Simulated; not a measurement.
# Na2TlBi: a trial structure relaxed, part 2 of 2

The task: take a trial cell of Na2TlBi to zero force and stress.

DFT PBE, scalar-relativistic, plane waves, PAW. The steps go on from the part before.

## Step 4: Relaxation on the finer mesh

The end of the coarse run is made exact in the group found at a tolerance of 0.06 Å and reduced to its primitive cell.

Input file input.yaml:

```yaml
crystal:
  lattice:
    - [3.576746093, 0.0, 0.0]
    - [-1.7883730465, 3.0975529794, 0.0]
    - [0.0, 0.0, 11.7951164355]
  atoms:
    - { symbol: Na, position: [0.3333333333, 0.6666666667, 0.7232072195] }
    - { symbol: Na, position: [0.3333333333, 0.6666666667, 0.2767927805] }
    - { symbol: Tl, position: [0.3333333333, 0.6666666667, 0.0] }
    - { symbol: Bi, position: [0.6666666667, 0.3333333333, 0.5] }
basis:
  ecutwfc: 420
kpoints:
  mp_grid: { grid: [12, 12, 4] }
hamiltonian:
  xc: pbe
scf:
  occupations: { method: gaussian, width: 0.1 }
output:
  forces: true
  stress: true
  eigenvalues: true
relax:
  adjacent_minimum: "off"
  f_tol: 0.01
  max_steps: 80
  cell: { stress_tol: 0.05 }
```

The run is started by

```
> dft run input.yaml --threads 1 --pin off --max-ram 2560MiB --backend cpu --events-out ev --progress --plain --runs-dir out
```

Log:

```text
Warning: RAYON_NUM_THREADS=1 ignored (pool sized by the plan → 1); use --threads N
Engine: dft, aarch64-unknown-linux-gnu
Pseudopotentials: kind: paw
Pseudopotential: Na, paw, valence charge 9, recommended cutoff 420 eV (normal), Na.paw
Pseudopotential: Tl, paw, valence charge 13, recommended cutoff 420 eV (normal), Tl.paw
Pseudopotential: Bi, paw, valence charge 15, recommended cutoff 420 eV (normal), Bi.paw
Functional definition: PBE
  parameter kappa = 0.804
  parameter beta = 0.06672455060314922
  exchange = pbe_x(kappa = kappa, mu = beta*pi^2/3)
  correlation = pbe_c(beta = beta)
Crystal: 4 atoms, lattice volume = 130.680 Å³
Basis set: ecut = 420 eV, 2529 PW (Γ), exchange–correlation on 48×48×160 points (8 copies of the dense FFT grid, shifted against one another)
Bands: 28, of which v1, the nominal top of the filled ones, is band 23 counted from 1 (22 counted from 0)
Symmetry: 12 space group operations
Space group: P-6m2 (ITA 187), of the structure as read, at distance tolerance 5.1e-5 Å
k-points: 57 of 576 (time reversal used)
Non-local potential: Na, projectors of the file, l = 0: 3, l = 1: 2, l = 2: 1
Non-local potential: Tl, projectors of the file, l = 0: 2, l = 1: 2, l = 2: 2, l = 3: 1
Non-local potential: Bi, projectors of the file, l = 0: 2, l = 1: 2, l = 2: 2, l = 3: 2
PAW form: soft (Blöchl's): semilocal exchange-correlation on the pseudo side does not see the compensation charge
PAW one-centre angular grid: Na, 110 points (default); XC on 64 Gauss nodes
PAW one-centre angular grid: Tl, 590 points (default); XC on 64 Gauss nodes
PAW one-centre angular grid: Bi, 590 points (default); XC on 64 Gauss nodes
Initial density: superposition of atomic densities (neutral atoms: chi_scale 0, normalization atom), corrected by the library's trained network
Initial wavefunctions: pseudopotential atomic-orbital guess
Functional: x = pbe(κ = 0.804, μ = 0.2195149727645171), c = pbe(β = 0.06672455060314922)
SCF iter   1: F=—  HF=-26813.933248 eV  |F-HF|=—  |Δ(HF+E_count)|=         —  Δρ=4.53e-3  dr2=6.32e-1  ethr=1.77e-3  ⟨swp⟩=6.5  Hψ=6827  notcnv=0
preconditioner: auto → Kerker (q_TF=auto, 2.293 Å⁻¹)  [metal: Δε(μ)=0.089 eV  Ē_g=10.322 eV  σ=0.100 eV  W_gap=0.44  n_scr=38 (ndim 8)  ℏωp=14.5 eV  f_vac=0.000  D(μ)=1.70/eV (n_scr^D=4)]
SCF iter   2: F=—  HF=-26813.899106 eV  |F-HF|=—  |Δ(HF+E_count)|=   3.41e-2  Δρ=3.12e-3  dr2=3.29e-1  ethr=1.37e-3  ⟨swp⟩=1.0  Hψ=2052  notcnv=0
SCF iter   3: F=—  HF=-26813.872346 eV  |F-HF|=—  |Δ(HF+E_count)|=   2.68e-2  Δρ=1.64e-3  dr2=5.53e-3  ethr=7.15e-4  ⟨swp⟩=2.0  Hψ=1709  notcnv=0
SCF iter   4: F=—  HF=-26813.871657 eV  |F-HF|=—  |Δ(HF+E_count)|=   6.89e-4  Δρ=6.06e-4  dr2=2.63e-3  ethr=1.20e-5  ⟨swp⟩=1.0  Hψ=2052  notcnv=0  defer=17
SCF iter   5: F=—  HF=-26813.871384 eV  |F-HF|=—  |Δ(HF+E_count)|=   2.74e-4  Δρ=3.50e-4  dr2=1.00e-3  ethr=5.72e-6  ⟨swp⟩=1.0  Hψ=1560  notcnv=0  defer=17
SCF iter   6: F=—  HF=-26813.871247 eV  |F-HF|=—  |Δ(HF+E_count)|=   1.37e-4  Δρ=1.28e-4  dr2=1.72e-4  ethr=2.18e-6  ⟨swp⟩=2.0  Hψ=2784  notcnv=0  defer=17
SCF iter   7: F=—  HF=-26813.871235 eV  |F-HF|=—  |Δ(HF+E_count)|=   1.15e-5  Δρ=3.08e-5  dr2=2.65e-6  ethr=3.74e-7  ⟨swp⟩=1.1  Hψ=1565  notcnv=0  defer=17
SCF iter   8: F=—  HF=-26813.871220 eV  |F-HF|=—  |Δ(HF+E_count)|=   1.58e-5  Δρ=9.15e-6  dr2=2.74e-7  ethr=5.77e-9  ⟨swp⟩=2.0  Hψ=2547  notcnv=0  defer=17
SCF iter   9: F=-26813.871220 eV  HF=-26813.871220 eV  |F-HF|=1.64e-8  |Δ(HF+E_count)|=   4.42e-8  Δρ=2.52e-6  dr2=2.98e-8  ethr=2.17e-10  ⟨swp⟩=8.0  Hψ=6326  notcnv=0
SCF 1 converged in 9 iterations: F = -26813.871220 eV  dr2 = 2.98e-8
relax step   1: F+E_penalty+E_count = -26813.87121955 eV  Δ(F+E_penalty+E_count) = +0.000e0 eV  max|allowed force component| = 3.016e-2 eV/Å  Δτ_max = 0.0000 Å  P = -0.364 GPa  Ω = 130.680 Å³  (9 SCF iters, dr2 threshold 1.00e-7 eV, accepted)
Crystal: 4 atoms, lattice volume = 129.437 Å³
Basis set: ecut = 420 eV, 2517 PW (Γ), exchange–correlation on 48×48×160 points (8 copies of the dense FFT grid, shifted against one another)
Initial density: handed on by an earlier stage of this run
Initial wavefunctions: those handed on with the density
iter 1 solved again at ethr=9.64e-7 eV; its pass at ethr=3.10e-3 eV (dr2=4.43e-4 eV) is discarded
SCF iter   1: F=—  HF=-26813.876387 eV  |F-HF|=—  |Δ(HF+E_count)|=         —  Δρ=4.76e-4  dr2=4.60e-4  ethr=9.64e-7  ⟨swp⟩=2.9  Hψ=8907  notcnv=0
preconditioner: auto → Kerker (q_TF=auto, 2.296 Å⁻¹)  [metal: Δε(μ)=0.015 eV  Ē_g=10.401 eV  σ=0.100 eV  W_gap=0.08  n_scr=26 (ndim 8)  ℏωp=14.6 eV  f_vac=0.000  D(μ)=2.37/eV (n_scr^D=6)]
SCF iter   2: F=—  HF=-26813.876330 eV  |F-HF|=—  |Δ(HF+E_count)|=   5.67e-5  Δρ=2.68e-4  dr2=2.03e-4  ethr=9.64e-7  ⟨swp⟩=1.0  Hψ=1596  notcnv=0
SCF iter   3: F=—  HF=-26813.876276 eV  |F-HF|=—  |Δ(HF+E_count)|=   5.39e-5  Δρ=5.70e-5  dr2=1.14e-5  ethr=4.41e-7  ⟨swp⟩=1.1  Hψ=1600  notcnv=0
SCF iter   4: F=—  HF=-26813.876275 eV  |F-HF|=—  |Δ(HF+E_count)|=   1.53e-6  Δρ=3.07e-5  dr2=2.57e-6  ethr=2.48e-8  ⟨swp⟩=2.0  Hψ=2235  notcnv=0
SCF iter   5: F=-26813.876275 eV  HF=-26813.876275 eV  |F-HF|=9.46e-8  |Δ(HF+E_count)|=   1.46e-7  Δρ=8.04e-6  dr2=2.40e-7  ethr=8.70e-10  ⟨swp⟩=4.7  Hψ=7068  notcnv=0
SCF 2 converged in 5 iterations: F = -26813.876275 eV  dr2 = 2.40e-7
relax step   2: F+E_penalty+E_count = -26813.87627461 eV  Δ(F+E_penalty+E_count) = -5.055e-3 eV  max|allowed force component| = 1.399e-3 eV/Å  Δτ_max = 0.0082 Å  P = -0.152 GPa  Ω = 129.437 Å³  energy of the carried Pulay correction = +1.450e-4 eV  (5 SCF iters, dr2 threshold 4.00e-7 eV, accepted)
Crystal: 4 atoms, lattice volume = 127.707 Å³
Basis set: ecut = 420 eV, 2433 PW (Γ), exchange–correlation on 48×48×160 points (8 copies of the dense FFT grid, shifted against one another)
iter 1 solved again at ethr=7.58e-5 eV; its pass at ethr=3.10e-3 eV (dr2=3.49e-2 eV) is discarded
SCF iter   1: F=—  HF=-26813.880593 eV  |F-HF|=—  |Δ(HF+E_count)|=         —  Δρ=1.42e-3  dr2=3.49e-2  ethr=7.58e-5  ⟨swp⟩=1.0  Hψ=8762  notcnv=0
preconditioner: auto → Kerker (q_TF=auto, 2.301 Å⁻¹)  [metal: Δε(μ)=0.025 eV  Ē_g=10.447 eV  σ=0.100 eV  W_gap=0.14  n_scr=26 (ndim 8)  ℏωp=14.7 eV  f_vac=0.000  D(μ)=2.40/eV (n_scr^D=6)]
SCF iter   2: F=—  HF=-26813.878793 eV  |F-HF|=—  |Δ(HF+E_count)|=   1.80e-3  Δρ=7.76e-4  dr2=1.11e-2  ethr=7.58e-5  ⟨swp⟩=1.0  Hψ=1596  notcnv=0
SCF iter   3: F=—  HF=-26813.877854 eV  |F-HF|=—  |Δ(HF+E_count)|=   9.40e-4  Δρ=1.86e-4  dr2=6.43e-4  ethr=2.42e-5  ⟨swp⟩=1.0  Hψ=1596  notcnv=0
SCF iter   4: F=—  HF=-26813.877795 eV  |F-HF|=—  |Δ(HF+E_count)|=   5.90e-5  Δρ=8.92e-5  dr2=4.68e-5  ethr=1.40e-6  ⟨swp⟩=1.0  Hψ=1596  notcnv=0
SCF iter   5: F=—  HF=-26813.877743 eV  |F-HF|=—  |Δ(HF+E_count)|=   5.13e-5  Δρ=3.55e-5  dr2=5.39e-6  ethr=1.02e-7  ⟨swp⟩=1.9  Hψ=1745  notcnv=0
SCF iter   6: F=—  HF=-26813.877743 eV  |F-HF|=—  |Δ(HF+E_count)|=   6.16e-7  Δρ=1.57e-5  dr2=6.81e-7  ethr=1.17e-8  ⟨swp⟩=2.1  Hψ=2779  notcnv=0
SCF iter   7: F=-26813.877743 eV  HF=-26813.877743 eV  |F-HF|=5.67e-8  |Δ(HF+E_count)|=   1.17e-7  Δρ=6.40e-6  dr2=1.22e-7  ethr=8.70e-10  ⟨swp⟩=5.8  Hψ=6443  notcnv=0
SCF 3 converged in 7 iterations: F = -26813.877743 eV  dr2 = 1.22e-7
relax step   3: F+E_penalty+E_count = -26813.87774256 eV  Δ(F+E_penalty+E_count) = -1.468e-3 eV  max|allowed force component| = 2.070e-2 eV/Å  Δτ_max = 0.0180 Å  P = +0.069 GPa  Ω = 127.707 Å³  energy of the carried Pulay correction = +3.490e-4 eV  (7 SCF iters, dr2 threshold 4.00e-7 eV, accepted)
Crystal: 4 atoms, lattice volume = 128.249 Å³
Basis set: ecut = 420 eV, 2445 PW (Γ), exchange–correlation on 48×48×160 points (8 copies of the dense FFT grid, shifted against one another)
iter 1 solved again at ethr=1.87e-5 eV; its pass at ethr=3.10e-3 eV (dr2=8.61e-3 eV) is discarded
SCF iter   1: F=—  HF=-26813.879081 eV  |F-HF|=—  |Δ(HF+E_count)|=         —  Δρ=7.38e-4  dr2=8.66e-3  ethr=1.87e-5  ⟨swp⟩=2.0  Hψ=7020  notcnv=0
preconditioner: auto → Kerker (q_TF=auto, 2.300 Å⁻¹)  [metal: Δε(μ)=0.015 eV  Ē_g=10.441 eV  σ=0.100 eV  W_gap=0.08  n_scr=26 (ndim 8)  ℏωp=14.7 eV  f_vac=0.000  D(μ)=2.36/eV (n_scr^D=6)]
SCF iter   2: F=—  HF=-26813.878668 eV  |F-HF|=—  |Δ(HF+E_count)|=   4.14e-4  Δρ=4.28e-4  dr2=3.35e-3  ethr=1.87e-5  ⟨swp⟩=1.0  Hψ=1596  notcnv=0
SCF iter   3: F=—  HF=-26813.878367 eV  |F-HF|=—  |Δ(HF+E_count)|=   3.01e-4  Δρ=9.48e-5  dr2=1.04e-4  ethr=7.27e-6  ⟨swp⟩=1.0  Hψ=1597  notcnv=0
SCF iter   4: F=—  HF=-26813.878315 eV  |F-HF|=—  |Δ(HF+E_count)|=   5.18e-5  Δρ=4.48e-5  dr2=8.12e-6  ethr=2.26e-7  ⟨swp⟩=1.0  Hψ=1597  notcnv=0
SCF iter   5: F=—  HF=-26813.878314 eV  |F-HF|=—  |Δ(HF+E_count)|=   9.93e-7  Δρ=1.64e-5  dr2=7.43e-7  ethr=1.77e-8  ⟨swp⟩=2.2  Hψ=2076  notcnv=0
SCF iter   6: F=—  HF=-26813.878314 eV  |F-HF|=—  |Δ(HF+E_count)|=   3.64e-8  Δρ=7.87e-6  dr2=1.59e-7  ethr=2.46e-10  ⟨swp⟩=6.3  Hψ=6877  notcnv=0
SCF iter   7: F=-26813.878314 eV  HF=-26813.878314 eV  |F-HF|=5.64e-10  |Δ(HF+E_count)|=   2.29e-8  Δρ=2.75e-6  dr2=1.44e-8  ethr=2.46e-10  ⟨swp⟩=4.4  Hψ=5717  notcnv=0
SCF 4 converged in 7 iterations: F = -26813.878314 eV  dr2 = 1.44e-8
relax step   4: F+E_penalty+E_count = -26813.87831387 eV  Δ(F+E_penalty+E_count) = -5.713e-4 eV  max|allowed force component| = 3.096e-3 eV/Å  Δτ_max = 0.0108 Å  P = +0.015 GPa  Ω = 128.249 Å³  energy of the carried Pulay correction = +2.847e-4 eV  (7 SCF iters, dr2 threshold 1.13e-7 eV, accepted)
Initial wavefunctions: pseudopotential atomic-orbital guess (no wavefunctions were taken with the density)
iter 1 solved again at ethr=1.65e-7 eV; its pass at ethr=3.10e-3 eV (dr2=7.61e-5 eV) is discarded
SCF iter   1: F=—  HF=-26813.878061 eV  |F-HF|=—  |Δ(HF+E_count)|=         —  Δρ=2.49e-5  dr2=1.54e-7  ethr=1.65e-7  ⟨swp⟩=3.2  Hψ=11129  notcnv=0
preconditioner: auto → Kerker (q_TF=auto, 2.300 Å⁻¹)  [metal: Δε(μ)=0.010 eV  Ē_g=10.433 eV  σ=0.100 eV  W_gap=0.05  n_scr=26 (ndim 8)  ℏωp=14.7 eV  f_vac=0.000  D(μ)=2.25/eV (n_scr^D=6)]
SCF iter   2: F=—  HF=-26813.878023 eV  |F-HF|=—  |Δ(HF+E_count)|=   3.81e-5  Δρ=1.31e-5  dr2=4.12e-8  ethr=3.35e-10  ⟨swp⟩=2.7  Hψ=3081  notcnv=0
SCF iter   3: F=—  HF=-26813.878023 eV  |F-HF|=—  |Δ(HF+E_count)|=   6.30e-8  Δρ=1.93e-6  dr2=3.67e-9  ethr=8.96e-11  ⟨swp⟩=2.4  Hψ=2750  notcnv=0
SCF iter   4: F=—  HF=-26813.878023 eV  |F-HF|=—  |Δ(HF+E_count)|=   1.35e-9  Δρ=5.70e-7  dr2=1.13e-9  ethr=7.98e-12  ⟨swp⟩=2.0  Hψ=2809  notcnv=0
SCF iter   5: F=—  HF=-26813.878023 eV  |F-HF|=—  |Δ(HF+E_count)|=  1.09e-10  Δρ=2.99e-7  dr2=3.53e-10  ethr=2.47e-12  ⟨swp⟩=2.3  Hψ=2670  notcnv=0
SCF iter   6: F=—  HF=-26813.878023 eV  |F-HF|=—  |Δ(HF+E_count)|=  7.28e-12  Δρ=7.88e-8  dr2=4.17e-11  ethr=1.00e-12  ⟨swp⟩=2.0  Hψ=1710  notcnv=0
SCF iter   7: F=-26813.878023 eV  HF=-26813.878023 eV  |F-HF|=0.00e0  |Δ(HF+E_count)|=    0.00e0  Δρ=3.78e-8  dr2=7.23e-12  ethr=1.00e-12  ⟨swp⟩=4.3  Hψ=4973  notcnv=0
SCF 5 converged in 7 iterations: F = -26813.878023 eV  dr2 = 7.23e-12
relax step   5: F+E_penalty+E_count = -26813.87802315 eV  Δ(F+E_penalty+E_count) = +2.907e-4 eV  max|allowed force component| = 3.077e-3 eV/Å  Δτ_max = 0.0000 Å  P = +0.016 GPa  Ω = 128.249 Å³  stress off target by 1.75e-2 GPa  SCF on the basis re-selected at this cell (its energy is not comparable with the rows above)  (7 SCF iters)
basis re-selected at this cell: Δ(F+E_penalty+E_count) = +2.907e-4 eV, ΔP = +0.001 GPa vs the last step (what re-selecting the basis moved, of the pressure what is left beyond the Pulay correction that the steps carried, after the strain that the cell walked since its last selection, with what the two solves' SCF thresholds leave and, on support functions, any second-order correction that the steps lacked; it is no measure of the basis error at this ecutwfc). This SCF's stress stands 1.75e-2 GPa from its target on what of the cell is left free (relax.cell.stress_tol is 5.00e-2 GPa) and its largest allowed force component is 3.08e-3 eV/Å (relax.f_tol is 1.00e-2 eV/Å): within both
SCF converged after 7 iterations
Free energy (F): -26813.878023 eV
Harris-Foulkes:  -26813.878023 eV  (|F-HF|=0.00e0)
Internal energy: -26813.866779 eV  (E = F + TS)
E sigma→0 (E₀):  -26813.872401 eV
Entropy (-TS):   -0.011245 eV (-2.811 meV/atom)
Fermi energy:    6.075586 eV
--- Per-component energies (eV) ---
  E_band       = -610.919713
  E_kinetic    = 876.445649
  E_local      = -5580.888817  (includes V_loc(G=0)·N_el)
  E_nonlocal   = 1106.309753
  E_hartree    = 2005.313127
  E_xc         = -458.771352
  E_vxc        = -385.039611  (∫ρ·V_xc dr)
  E_paw        = -21353.585581  (= ΣΔE_a)
  E_vpaw       = -638.372480  (= ΣTr[D̂ρ^β])
  E_aug_tail   = -0.000459  (compensation charges beyond the density's cutoff)
  E_ewald      = -3408.689098
  E_smearing   = -0.011245  (= −TS)
  E_closure    = -0.000000  (closes the sum)
  Σ components = -26813.878023   (vs F -26813.878023, Δ=0.00e0)
--- Forces (eV/Å), atoms counted from 1 ---
  atom   1  Na    -0.00000000     0.00000000    -0.00307692
  atom   2  Na    -0.00000000     0.00000000     0.00307692
  atom   3  Tl     0.00000000    -0.00000000    -0.00000000
  atom   4  Bi    -0.00000000     0.00000000    -0.00000000
  max |Σ_I F_I| component: 5.83e-17 eV/Å
--- Stress (GPa, compression-positive) ---
        0.017499       0.000000       0.000000
        0.000000       0.017499       0.000000
        0.000000       0.000000       0.012617
  P = ⅓ Tr σ = 0.0159 GPa (0.159 kbar)
--- Band table (eV; the first three rows and the last of 57) ---
  k-point 0: bands = ["-46.7642", "-46.7642", "-18.6785", "-18.6768", "-18.6730", "-18.6730", "-18.6730", "-18.6730", "-16.5244", "-16.5244", "-16.3895", "-16.3558", "-16.3558", "-5.7714", "-5.5962", "-5.4078", "-5.4078", "-5.2720", "-5.2720", "-1.7926", "2.2597", "4.4165", "5.5102", "9.7624", "10.3045", "10.3045", "11.0892", "14.1785"]
  k-point 1: bands = ["-46.7642", "-46.7642", "-18.6783", "-18.6770", "-18.6730", "-18.6730", "-18.6730", "-18.6730", "-16.5244", "-16.5244", "-16.3895", "-16.3558", "-16.3558", "-5.7710", "-5.5965", "-5.4078", "-5.4078", "-5.2720", "-5.2720", "-1.7946", "2.3434", "3.9934", "6.1826", "8.7313", "10.3045", "10.3045", "12.2340", "14.1719"]
  k-point 2: bands = ["-46.7642", "-46.7642", "-18.6782", "-18.6771", "-18.6730", "-18.6730", "-18.6730", "-18.6730", "-16.5244", "-16.5244", "-16.3895", "-16.3558", "-16.3558", "-5.7706", "-5.5969", "-5.4078", "-5.4078", "-5.2720", "-5.2720", "-1.7965", "2.4488", "3.6841", "7.2766", "7.4741", "10.3045", "10.3045", "13.5919", "14.0414"]
  k-point 56: bands = ["-46.7616", "-46.7616", "-18.7035", "-18.7030", "-18.7029", "-18.7024", "-18.6711", "-18.6701", "-16.4675", "-16.4663", "-16.3923", "-16.3918", "-16.3133", "-5.4121", "-5.4121", "-5.3642", "-5.2795", "-5.2794", "-3.3972", "1.6716", "3.5472", "3.6375", "5.5737", "6.2181", "6.3538", "8.0598", "9.0258", "9.2409"]
--- Relaxed structure (4 steps of the walk, 4 accepted, 1 SCFs on fresh bases) ---
  F+E_penalty+E_count = -26813.87802315 eV   max|allowed force component| = 3.077e-3 eV/Å   (the final SCF, on the basis selected at the relaxed cell)
  cell:  # Å, volume = 128.2494 Å³
    - [3.5773370191953573, 6.560598837966251e-20, 2.8506563307566364e-33]
    - [-1.7886685095976786, 3.0980647365216796, 1.0434126345158642e-33]
    - [9.400673814898048e-33, 9.400673814898048e-33, 11.571910522283893]
  atoms:
    - { symbol: Na, position: [0.33333333333333326, 0.6666666666666665, 0.7231182240786884] }
    - { symbol: Na, position: [0.33333333333333326, 0.6666666666666665, 0.27688177592131147] }
    - { symbol: Tl, position: [0.33333333333333326, 0.6666666666666665, 3.6767832803154334e-20] }
    - { symbol: Bi, position: [0.6666666666666667, 0.3333333333333332, 0.49999999999999994] }
```

Wall time 2.8 min (1 thread of Arm Neoverse N1, shared host); peak memory 0.46 GiB.

Relaxation path:

```csv
step,energy from step 1 (eV/cell),largest force component (eV/Å),pressure (GPa),volume (Å³)
1,0.0000,0.0302,-0.36,130.68
2,-0.0051,0.0014,-0.15,129.44
3,-0.0065,0.0207,0.07,127.71
4,-0.0071,0.0031,0.02,128.25
5,-0.0068,0.0031,0.02,128.25
```

Step 1 is the start. Step 5 repeats the geometry before it on a plane-wave basis chosen anew for that cell, so its energy need not be comparable with the rows above.

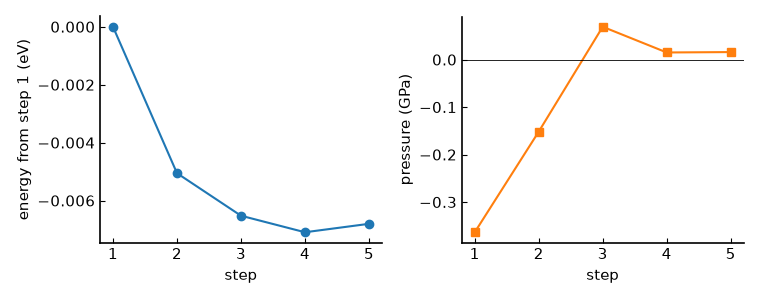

Energy and pressure along the relaxation.

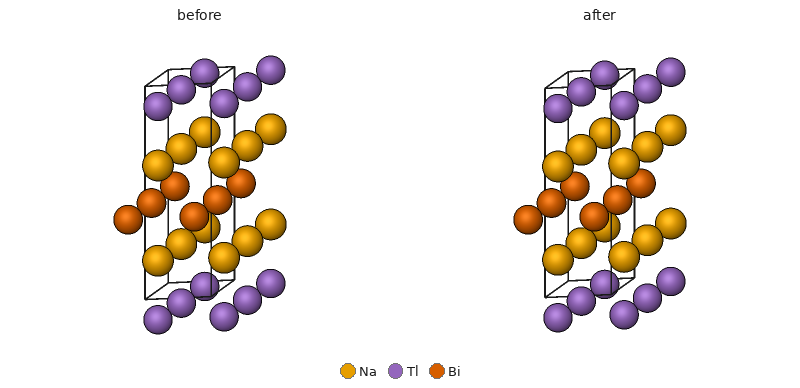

The structure before (left) and after (right) the relaxation, drawn at the same scale.

|  | before | after | change |
| --- | --- | --- | --- |
| a (Å) | 3.577 | 3.577 | 0.0 % |
| b (Å) | 3.577 | 3.577 | 0.0 % |
| c (Å) | 11.795 | 11.572 | -1.9 % |
| volume (Å³/atom) | 32.67 | 32.06 | -1.9 % |
| shortest distance (Å) | 3.265 | 3.204 | -1.9 % |
| space group (0.01 Å) | P-6m2 | P-6m2 | same |

The run keeps the 12 symmetry operations of the start, so it could not have lowered the symmetry.

## Step 5: What came out

What follows sums up all 2 parts. Changes of volume or cell count from the first structure of part 1.

| quantity | value |
| --- | --- |
| symmetry at the end (tolerance 0.05 Å) | space group P-6m2 (No. 187) |
| conventional cell | a = 3.577 Å, b = 3.577 Å, c = 11.572 Å, α = 90.00°, β = 90.00°, γ = 120.00° |
| volume | 32.06 Å³/atom |
| energy over the elements | -0.08 eV/atom |
| gap on the mesh | none (metal) |

What this shows: The space group P-6m2 (No. 187) is kept, and the volume per atom grows by 26.7 % from the first guess. It lies below the elements, which doesn't yet make it stable: competing phases were not computed in this session. No finished test with a distortion of lower symmetry is shown, so the end may be a saddle point. Spin-orbit coupling is left out for Bi, Tl.
